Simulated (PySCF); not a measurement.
# O4Si4: levels of theory

The task, for O4Si4: compare levels of theory; the runs are relaxation and vibrations and intensities.

Computed with PySCF 2.14.0 (relaxation, pbe, def2-tzvp, and further levels as typed in the inputs, unless a step's input says otherwise).

## (1) The system as given

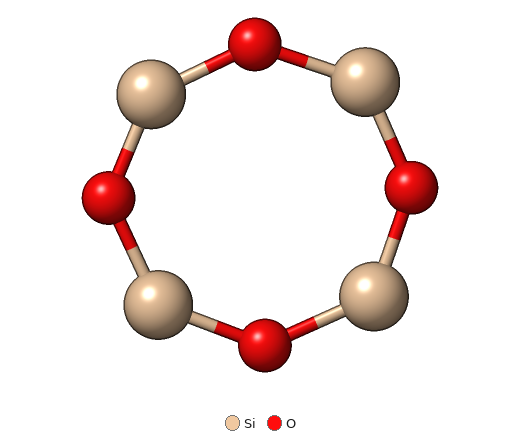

The starting structure, seen face on (silicon light orange, oxygen red).

As a file:

```xyz
8

Si    2.2031   -0.0213    0.0088
O     1.5944    1.5351    0.0180
Si   -0.0031    2.2354    0.0097
O    -1.5421    1.5685    0.0050
Si   -2.2279    0.0278   -0.0274
O    -1.5509   -1.5434   -0.0168
Si    0.0029   -2.1766   -0.0005
O     1.5379   -1.6139   -0.0194
```

## (2) Relaxation: O4Si4, charge +1

The input, run.py:

```python
from pyscf import gto, dft
from pyscf.geomopt.geometric_solver import optimize
mol = gto.M(atom="mol.xyz", basis="def2-tzvp", charge=1, spin=1, verbose=4)
mf = dft.UKS(mol, xc="pbe").density_fit().run(conv_tol=1e-9)
for i in range(6):  # look for a lower solution of the same spin
    mo, _, ok, _ = mf.stability(return_status=True)
    if ok: break
    mf.kernel(mf.make_rdm1(mo, mf.mo_occ))
print(f"converged SCF energy = {mf.e_tot:.10f}, stable: {ok}")
mf = mf.newton()  # steadier than the usual iterations for open shells
m = optimize(mf, maxsteps=60)
print("optimised structure (A):")
for k in range(m.natm): print(m.atom_symbol(k), *(f"{x:.8f}" for x in m.atom_coords(unit="A")[k]))
```

Started as:

```
python run.py
```

Standard output:

```text
ett. 77, 3865 (1996)
    J. P. Perdew, K. Burke, and M. Ernzerhof.,  Phys. Rev. Lett. 78, 1396 (1997)
radial grids:
    Treutler-Ahlrichs [JCP 102, 346 (1995); DOI:10.1063/1.469408] (M4) radial grids

becke partition: Becke, JCP 88, 2547 (1988); DOI:10.1063/1.454033
pruning grids: <function nwchem_prune at 0x7cfc46d8dbc0>
grids dens level: 3
symmetrized grids: False
atomic radii adjust function: <function treutler_atomic_radii_adjust at 0x7cfc46d8e8e0>
small_rho_cutoff = 0
******** <class 'pyscf.df.df_jk.DFUKS'> Newton solver flags ********
SCF tol = 1e-09
conv_tol_grad = None
max. SCF cycles = 50
direct_scf = False
max_cycle_inner = 12
max_stepsize = 0.05
ah_start_tol = 1e+09
ah_level_shift = 0
ah_conv_tol = 1e-12
ah_lindep = 1e-14
ah_start_cycle = 1
ah_max_cycle = 40
ah_grad_trust_region = 2.5
kf_interval = 4
kf_trust_region = 5
canonicalization = True
Set conv_tol_grad to 3.16228e-05
tot grids = 133048
[... the frontier-level lines of each cycle are left out ...]
Initial guess E= -1458.11722629112  |g|= 0.0181909
macro= 0  E= -1458.11742529919  delta_E= -0.000199008  |g|= 0.000135463  3 KF 14 JK
macro= 1  E= -1458.11742529919  delta_E= 0  |g|= 5.49189e-06  1 KF 2 JK
Canonicalize SCF orbitals
macro X = 2  E=-1458.11742529919  |g|= 5.49189e-06  total 5 KF 19 JK
converged SCF energy = -1458.11742529919  <S^2> = 0.75324276  2S+1 = 2.0032401

******** <class 'pyscf.grad.rhf.Gradients_Scanner'> for <class 'pyscf.scf.hf.SecondOrderDFUKS_Scanner'> ********
unit = Eh/Bohr
grid_response = False
--------------- SecondOrderDFUKS_Scanner gradients ---------------
         x                y                z
0 Si    -0.0005429995     0.0000174472     0.0011830495
1 O     0.0000943083    -0.0006191052    -0.0000574395
2 Si    -0.0003502469     0.0002917471    -0.0010304716
3 O     0.0002663082    -0.0007517017     0.0000473578
4 Si     0.0000649955     0.0007495458     0.0010006101
5 O     0.0005393957    -0.0004338673     0.0000877843
6 Si    -0.0001004382     0.0007439001    -0.0010461135
7 O     0.0000192349    -0.0000472085    -0.0001837781
----------------------------------------------
cycle 7: E = -1458.1174253  dE = -0.000412119  norm(grad) = 0.00278325

Geometry optimization cycle 8
Cartesian coordinates (Angstrom)
 Atom        New coordinates             dX        dY        dZ
  Si   2.301199  -0.012645  -0.234881   -0.013164  0.001875 -0.075415
   O   1.368213   1.347140   0.011893   -0.003029 -0.001830 -0.000857
  Si   0.016248   2.308358   0.250397   -0.001056 -0.014690  0.074445
   O  -1.340134   1.362407   0.000579    0.001798 -0.002896 -0.000786
  Si  -2.299057   0.023330  -0.271483    0.015556 -0.000893 -0.075501
   O  -1.370473  -1.348646  -0.014310    0.003638  0.003302  0.000685
  Si  -0.019384  -2.291590   0.241138    0.000571  0.014884  0.076240
   O   1.353754  -1.374258  -0.015291   -0.003514  0.004417  0.001104
New geometry
   1 Si     2.301199179230  -0.012645226351  -0.234880937453 AA    4.348636206819  -0.023896014587  -0.443860643667 Bohr
   2 O      1.368212813056   1.347140412333   0.011893026992 AA    2.585547496797   2.545726430643   0.022474563806 Bohr
   3 Si     0.016247689631   2.308358474421   0.250397435995 AA    0.030703683559   4.362165313975   0.473182576325 Bohr
   4 O     -1.340134222314   1.362406799040   0.000579452100 AA   -2.532486650331   2.574575720431   0.001095005772 Bohr
   5 Si    -2.299057032203   0.023329918291  -0.271483225191 AA   -4.344588135619   0.044087156078  -0.513028943024 Bohr
   6 O     -1.370472816119  -1.348645965951  -0.014309926937 AA   -2.589818283627  -2.548571514646  -0.027041842773 Bohr
   7 Si    -0.019383748155  -2.291590463233   0.241138257216 AA   -0.036629975280  -4.330478365175   0.455685264294 Bohr
   8 O      1.353753611742  -1.374257811091  -0.015291038538 AA    2.558223566334  -2.596970887507  -0.028895874996 Bohr

******** <class 'pyscf.scf.hf.SecondOrderDFUKS_Scanner'> ********
method = SecondOrderDFUKS_Scanner
initial guess = minao
damping factor = 0
level_shift factor = 0
DIIS = <class 'pyscf.scf.diis.CDIIS'>
diis_start_cycle = 1
diis_space = 8
diis_damp = 0
SCF conv_tol = 1e-09
SCF conv_tol_grad = None
SCF max_cycles = 50
direct_scf = False
number electrons alpha = 44  beta = 43
XC library pyscf.dft.libxc version 7.0.0
    S. Lehtola, C. Steigemann, M. J.T. Oliveira, and M. A.L. Marques.,  SoftwareX 7, 1–5 (2018)
XC functionals = pbe
    J. P. Perdew, K. Burke, and M. Ernzerhof.,  Phys. Rev. Lett. 77, 3865 (1996)
    J. P. Perdew, K. Burke, and M. Ernzerhof.,  Phys. Rev. Lett. 78, 1396 (1997)
    J. P. Perdew, K. Burke, and M. Ernzerhof.,  Phys. Rev. Lett. 77, 3865 (1996)
    J. P. Perdew, K. Burke, and M. Ernzerhof.,  Phys. Rev. Lett. 78, 1396 (1997)
radial grids:
    Treutler-Ahlrichs [JCP 102, 346 (1995); DOI:10.1063/1.469408] (M4) radial grids

becke partition: Becke, JCP 88, 2547 (1988); DOI:10.1063/1.454033
pruning grids: <function nwchem_prune at 0x7cfc46d8dbc0>
grids dens level: 3
symmetrized grids: False
atomic radii adjust function: <function treutler_atomic_radii_adjust at 0x7cfc46d8e8e0>
small_rho_cutoff = 0
******** <class 'pyscf.df.df_jk.DFUKS'> Newton solver flags ********
SCF tol = 1e-09
conv_tol_grad = None
max. SCF cycles = 50
direct_scf = False
max_cycle_inner = 12
max_stepsize = 0.05
ah_start_tol = 1e+09
ah_level_shift = 0
ah_conv_tol = 1e-12
ah_lindep = 1e-14
ah_start_cycle = 1
ah_max_cycle = 40
ah_grad_trust_region = 2.5
kf_interval = 4
kf_trust_region = 5
canonicalization = True
Set conv_tol_grad to 3.16228e-05
tot grids = 133048
Initial guess E= -1458.11772285909  |g|= 0.0241537
macro= 0  E= -1458.11806610658  delta_E= -0.000343247  |g|= 0.000198681  3 KF 14 JK
macro= 1  E= -1458.11806610658  delta_E= 9.09495e-13  |g|= 6.60446e-06  1 KF 2 JK
Canonicalize SCF orbitals
macro X = 2  E=-1458.11806610658  |g|= 6.60446e-06  total 5 KF 19 JK
converged SCF energy = -1458.11806610658  <S^2> = 0.75346139  2S+1 = 2.0034584

******** <class 'pyscf.grad.rhf.Gradients_Scanner'> for <class 'pyscf.scf.hf.SecondOrderDFUKS_Scanner'> ********
unit = Eh/Bohr
grid_response = False
--------------- SecondOrderDFUKS_Scanner gradients ---------------
         x                y                z
0 Si     0.0002812227     0.0002881706     0.0013503060
1 O    -0.0001686430    -0.0009136660    -0.0001161549
2 Si    -0.0001900427     0.0010110392    -0.0011624093
3 O     0.0004880406    -0.0010303779     0.0000298527
4 Si    -0.0007249778     0.0006282303     0.0011024603
5 O     0.0008362114    -0.0000810196     0.0001094685
6 Si    -0.0001874994    -0.0000773794    -0.0011942166
7 O    -0.0003392646     0.0001011181    -0.0001313347
----------------------------------------------
cycle 8: E = -1458.11806611  dE = -0.000640807  norm(grad) = 0.00332202

Geometry optimization cycle 9
Cartesian coordinates (Angstrom)
 Atom        New coordinates             dX        dY        dZ
  Si   2.274745  -0.010842  -0.331599   -0.026454  0.001803 -0.096719
   O   1.362459   1.342730   0.011216   -0.005753 -0.004411 -0.000677
  Si   0.015059   2.280886   0.346268   -0.001188 -0.027472  0.095871
   O  -1.335697   1.357298   0.000527    0.004437 -0.005109 -0.000052
  Si  -2.269922   0.022979  -0.367120    0.029136 -0.000351 -0.095637
   O  -1.364417  -1.342399  -0.013299    0.006056  0.006247  0.001011
  Si  -0.018875  -2.263017   0.337949    0.000508  0.028574  0.096811
   O   1.347432  -1.367284  -0.014880   -0.006321  0.006974  0.000411
New geometry
   1 Si     2.274744956779  -0.010841765637  -0.331599438130 AA    4.298644971548  -0.020487967760  -0.626632121126 Bohr
   2 O      1.362459401997   1.342729674716   0.011215887327 AA    2.574675125613   2.537391344539   0.021194955291 Bohr
   3 Si     0.015059400354   2.280886247085   0.346268086296 AA    0.028458142269   4.310250328279   0.654351848777 Bohr
   4 O     -1.335697425448   1.357297605611   0.000527497703 AA   -2.524102319383   2.564920744133   0.000996826190 Bohr
   5 Si    -2.269921520243   0.022979374511  -0.367120286358 AA   -4.289529997515   0.043424724340  -0.693756795989 Bohr
[... 813 lines left out ...]
3 O    -0.0001086035     0.0000752942     0.0000894206
4 Si     0.0000314800     0.0000450300    -0.0000512946
5 O    -0.0001240798    -0.0001747856     0.0000022531
6 Si    -0.0000036162     0.0000665134     0.0000415027
7 O     0.0001366463    -0.0001492143    -0.0000888257
----------------------------------------------
cycle 17: E = -1458.12090525  dE = -4.62903e-06  norm(grad) = 0.000404853

Geometry optimization cycle 18
Cartesian coordinates (Angstrom)
 Atom        New coordinates             dX        dY        dZ
  Si   2.158004  -0.011991  -0.570893   -0.001485  0.000047 -0.001423
   O   1.351722   1.334983   0.010250   -0.000988  0.000232  0.000067
  Si   0.010721   2.157292   0.580486   -0.000723 -0.001155  0.001153
   O  -1.337038   1.354983  -0.003131   -0.001248  0.001088 -0.000742
  Si  -2.157356   0.019018  -0.589132   -0.001559  0.000220  0.001513
   O  -1.358276  -1.333267  -0.012336   -0.000601  0.000864  0.000200
  Si  -0.021076  -2.158259   0.564533   -0.000874 -0.001292 -0.001044
   O   1.329032  -1.352710  -0.009549   -0.001803  0.001382  0.000812
New geometry
   1 Si     2.158003954241  -0.011990525754  -0.570893377570 AA    4.078036449244  -0.022658809765  -1.078832129935 Bohr
   2 O      1.351721720652   1.334983275291   0.010249880563 AA    2.554383848658   2.522752771176   0.019369467074 Bohr
   3 Si     0.010721101254   2.157292251436   0.580485875620 AA    0.020259945123   4.076691525860   1.096959324100 Bohr
   4 O     -1.337038302104   1.354982905963  -0.003130593062 AA   -2.526636209030   2.560546595737  -0.005915963494 Bohr
   5 Si    -2.157356020446   0.019017903558  -0.589132214222 AA   -4.076812031825   0.035938629188  -1.113298536038 Bohr
   6 O     -1.358276478696  -1.333267038336  -0.012335575635 AA   -2.566770546175  -2.519509553364  -0.023310859539 Bohr
   7 Si    -0.021075535250  -2.158258809552   0.564532605308 AA   -0.039826989551  -4.078518055984   1.066812012419 Bohr
   8 O      1.329031967777  -1.352709952115  -0.009549014542 AA    2.511506429891  -2.556251335471  -0.018045022244 Bohr

******** <class 'pyscf.scf.hf.SecondOrderDFUKS_Scanner'> ********
method = SecondOrderDFUKS_Scanner
initial guess = minao
damping factor = 0
level_shift factor = 0
DIIS = <class 'pyscf.scf.diis.CDIIS'>
diis_start_cycle = 1
diis_space = 8
diis_damp = 0
SCF conv_tol = 1e-09
SCF conv_tol_grad = None
SCF max_cycles = 50
direct_scf = False
number electrons alpha = 44  beta = 43
XC library pyscf.dft.libxc version 7.0.0
    S. Lehtola, C. Steigemann, M. J.T. Oliveira, and M. A.L. Marques.,  SoftwareX 7, 1–5 (2018)
XC functionals = pbe
    J. P. Perdew, K. Burke, and M. Ernzerhof.,  Phys. Rev. Lett. 77, 3865 (1996)
    J. P. Perdew, K. Burke, and M. Ernzerhof.,  Phys. Rev. Lett. 78, 1396 (1997)
    J. P. Perdew, K. Burke, and M. Ernzerhof.,  Phys. Rev. Lett. 77, 3865 (1996)
    J. P. Perdew, K. Burke, and M. Ernzerhof.,  Phys. Rev. Lett. 78, 1396 (1997)
radial grids:
    Treutler-Ahlrichs [JCP 102, 346 (1995); DOI:10.1063/1.469408] (M4) radial grids

becke partition: Becke, JCP 88, 2547 (1988); DOI:10.1063/1.454033
pruning grids: <function nwchem_prune at 0x7cfc46d8dbc0>
grids dens level: 3
symmetrized grids: False
atomic radii adjust function: <function treutler_atomic_radii_adjust at 0x7cfc46d8e8e0>
small_rho_cutoff = 0
******** <class 'pyscf.df.df_jk.DFUKS'> Newton solver flags ********
SCF tol = 1e-09
conv_tol_grad = None
max. SCF cycles = 50
direct_scf = False
max_cycle_inner = 12
max_stepsize = 0.05
ah_start_tol = 1e+09
ah_level_shift = 0
ah_conv_tol = 1e-12
ah_lindep = 1e-14
ah_start_cycle = 1
ah_max_cycle = 40
ah_grad_trust_region = 2.5
kf_interval = 4
kf_trust_region = 5
canonicalization = True
Set conv_tol_grad to 3.16228e-05
tot grids = 133048
Initial guess E= -1458.12090391171  |g|= 0.00160429
macro= 0  E= -1458.12090636139  delta_E= -2.44968e-06  |g|= 1.30577e-05  3 KF 11 JK
macro= 1  E= -1458.1209063614  delta_E= -2.72848e-12  |g|= 6.45734e-06  1 KF 2 JK
Canonicalize SCF orbitals
macro X = 2  E=-1458.1209063614  |g|= 6.45734e-06  total 5 KF 16 JK
converged SCF energy = -1458.1209063614  <S^2> = 0.75427059  2S+1 = 2.004266

******** <class 'pyscf.grad.rhf.Gradients_Scanner'> for <class 'pyscf.scf.hf.SecondOrderDFUKS_Scanner'> ********
unit = Eh/Bohr
grid_response = False
--------------- SecondOrderDFUKS_Scanner gradients ---------------
         x                y                z
0 Si     0.0000287169    -0.0000381602     0.0000223125
1 O     0.0000343567     0.0001014830     0.0000374083
2 Si     0.0000376633    -0.0000198523    -0.0000615007
3 O    -0.0000957348     0.0000819322     0.0000623537
4 Si     0.0000394874    -0.0000226945    -0.0000174511
5 O    -0.0001227515    -0.0000532086    -0.0000390957
6 Si     0.0000367753    -0.0000224666     0.0000543330
7 O     0.0000626179    -0.0000505245    -0.0000598034
----------------------------------------------
cycle 18: E = -1458.12090636  dE = -1.11491e-06  norm(grad) = 0.000278719

Geometry optimization cycle 19
Cartesian coordinates (Angstrom)
 Atom        New coordinates             dX        dY        dZ
  Si   2.156478  -0.011631  -0.572368   -0.001526  0.000359 -0.001475
   O   1.350701   1.335123   0.010178   -0.001021  0.000140 -0.000072
  Si   0.010121   2.156620   0.581797   -0.000600 -0.000672  0.001311
   O  -1.337506   1.355554  -0.003637   -0.000467  0.000571 -0.000506
  Si  -2.158142   0.019495  -0.588788   -0.000786  0.000477  0.000344
   O  -1.358553  -1.332187  -0.012043   -0.000277  0.001080  0.000293
  Si  -0.021767  -2.158176   0.564540   -0.000692  0.000083  0.000007
   O   1.327707  -1.351497  -0.009045   -0.001325  0.001213  0.000504
New geometry
   1 Si     2.156478273685  -0.011631491299  -0.572368047404 AA    4.075153330839  -0.021980332975  -1.081618852046 Bohr
   2 O      1.350701001313   1.335123487888   0.010177881133 AA    2.552454968658   2.523017734583   0.019233407870 Bohr
   3 Si     0.010121494302   2.156619850366   0.581797178410 AA    0.019126852202   4.075420871993   1.099437327239 Bohr
   4 O     -1.337505580620   1.355553504249  -0.003636895729 AA   -2.527519237449   2.561624870224  -0.006872736872 Bohr
   5 Si    -2.158141559232   0.019495191575  -0.588788424617 AA   -4.078296484991   0.036840572823  -1.112648867841 Bohr
   6 O     -1.358553263914  -1.332186909412  -0.012042917579 AA   -2.567293594432  -2.517468405519  -0.022757815965 Bohr
   7 Si    -0.021767259916  -2.158175669761   0.564539664344 AA   -0.041134159724  -4.078360944548   1.066825352064 Bohr
   8 O      1.327706775686  -1.351497180551  -0.009045422038 AA    2.509002179776  -2.553959529364  -0.017093370334 Bohr

******** <class 'pyscf.scf.hf.SecondOrderDFUKS_Scanner'> ********
method = SecondOrderDFUKS_Scanner
initial guess = minao
damping factor = 0
level_shift factor = 0
DIIS = <class 'pyscf.scf.diis.CDIIS'>
diis_start_cycle = 1
diis_space = 8
diis_damp = 0
SCF conv_tol = 1e-09
SCF conv_tol_grad = None
SCF max_cycles = 50
direct_scf = False
number electrons alpha = 44  beta = 43
XC library pyscf.dft.libxc version 7.0.0
    S. Lehtola, C. Steigemann, M. J.T. Oliveira, and M. A.L. Marques.,  SoftwareX 7, 1–5 (2018)
XC functionals = pbe
    J. P. Perdew, K. Burke, and M. Ernzerhof.,  Phys. Rev. Lett. 77, 3865 (1996)
    J. P. Perdew, K. Burke, and M. Ernzerhof.,  Phys. Rev. Lett. 78, 1396 (1997)
    J. P. Perdew, K. Burke, and M. Ernzerhof.,  Phys. Rev. Lett. 77, 3865 (1996)
    J. P. Perdew, K. Burke, and M. Ernzerhof.,  Phys. Rev. Lett. 78, 1396 (1997)
radial grids:
    Treutler-Ahlrichs [JCP 102, 346 (1995); DOI:10.1063/1.469408] (M4) radial grids

becke partition: Becke, JCP 88, 2547 (1988); DOI:10.1063/1.454033
pruning grids: <function nwchem_prune at 0x7cfc46d8dbc0>
grids dens level: 3
symmetrized grids: False
atomic radii adjust function: <function treutler_atomic_radii_adjust at 0x7cfc46d8e8e0>
small_rho_cutoff = 0
******** <class 'pyscf.df.df_jk.DFUKS'> Newton solver flags ********
SCF tol = 1e-09
conv_tol_grad = None
max. SCF cycles = 50
direct_scf = False
max_cycle_inner = 12
max_stepsize = 0.05
ah_start_tol = 1e+09
ah_level_shift = 0
ah_conv_tol = 1e-12
ah_lindep = 1e-14
ah_start_cycle = 1
ah_max_cycle = 40
ah_grad_trust_region = 2.5
kf_interval = 4
kf_trust_region = 5
canonicalization = True
Set conv_tol_grad to 3.16228e-05
tot grids = 133048
Initial guess E= -1458.12090618562  |g|= 0.000688248
macro= 0  E= -1458.12090662406  delta_E= -4.38445e-07  |g|= 8.10383e-05  2 KF 9 JK
macro= 1  E= -1458.12090662406  delta_E= 2.27374e-12  |g|= 5.97208e-06  1 KF 2 JK
Canonicalize SCF orbitals
macro X = 2  E=-1458.12090662406  |g|= 5.97208e-06  total 4 KF 14 JK
converged SCF energy = -1458.12090662406  <S^2> = 0.75427206  2S+1 = 2.0042675

******** <class 'pyscf.grad.rhf.Gradients_Scanner'> for <class 'pyscf.scf.hf.SecondOrderDFUKS_Scanner'> ********
unit = Eh/Bohr
grid_response = False
--------------- SecondOrderDFUKS_Scanner gradients ---------------
         x                y                z
0 Si     0.0000514698    -0.0000643297    -0.0000052503
1 O    -0.0000458128     0.0000640009     0.0000510389
2 Si     0.0000484038    -0.0000338394    -0.0000512157
3 O    -0.0000389598     0.0000376648     0.0000446240
4 Si     0.0000379661    -0.0000521771    -0.0000031668
5 O    -0.0000653255     0.0000418266    -0.0000516967
6 Si     0.0000486165    -0.0000558779     0.0000534328
7 O    -0.0000182025     0.0000356813    -0.0000390155
----------------------------------------------
cycle 19: E = -1458.12090662  dE = -2.62665e-07  norm(grad) = 0.000225798
optimised structure (A):
Si 2.15647827 -0.01163149 -0.57236805
O 1.35070100 1.33512349 0.01017788
Si 0.01012149 2.15661985 0.58179718
O -1.33750558 1.35555350 -0.00363690
Si -2.15814156 0.01949519 -0.58878842
O -1.35855326 -1.33218691 -0.01204292
Si -0.02176726 -2.15817567 0.56453966
O 1.32770678 -1.35149718 -0.00904542
```

It took 25 min on 2 threads of Intel Xeon Platinum 8375C at 2.90GHz (Ice Lake), shared host.

(Continued in part 2 of 4.)
